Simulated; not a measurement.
# Density of states of PbF₂

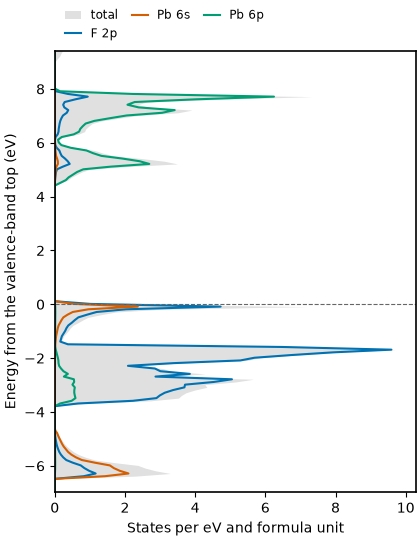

Fluorocronite (PbF₂) (space group Fm3̄m, No. 225), a = 5.927 Å. Computed with PBE (a plane-wave cutoff of 420 eV and 8 × 8 × 8 k-points); the density of states was taken on 12 × 12 × 12 k-points. Zero is the top of the valence band.

The uppermost 1 eV of the filled states is mostly F 2p (68 %) with Pb 6s (30 %). A gap of 4.4 eV follows; the lowest empty states (up to 1.5 eV above the edge) are mostly Pb 6p (79 %) with F 2p (10 %). The filled states in the plot form two groups, 1.3 eV from each other: 12 electrons per formula unit between −3.7 and 0.0 eV (F 2p leads) and 2 electrons per formula unit between −6.4 and −5.0 eV (Pb 6s leads). The tallest filled peak in the plot stands near −1.7 eV and is almost purely F 2p (98 %).

PBE as a rule gives too small a gap. Spin–orbit coupling is left out. It splits the 6p states of Pb by over 1 eV, which narrows such gaps, often by several tenths of an eV.

Cost of the run (SCF and DOS, PBE, PbF2, 3 atoms, k-mesh 8×8×8, cutoff 420 eV, dense mesh 12×12×12): 1.7 s of wall time on 4 threads of Arm Neoverse V1, shared host.
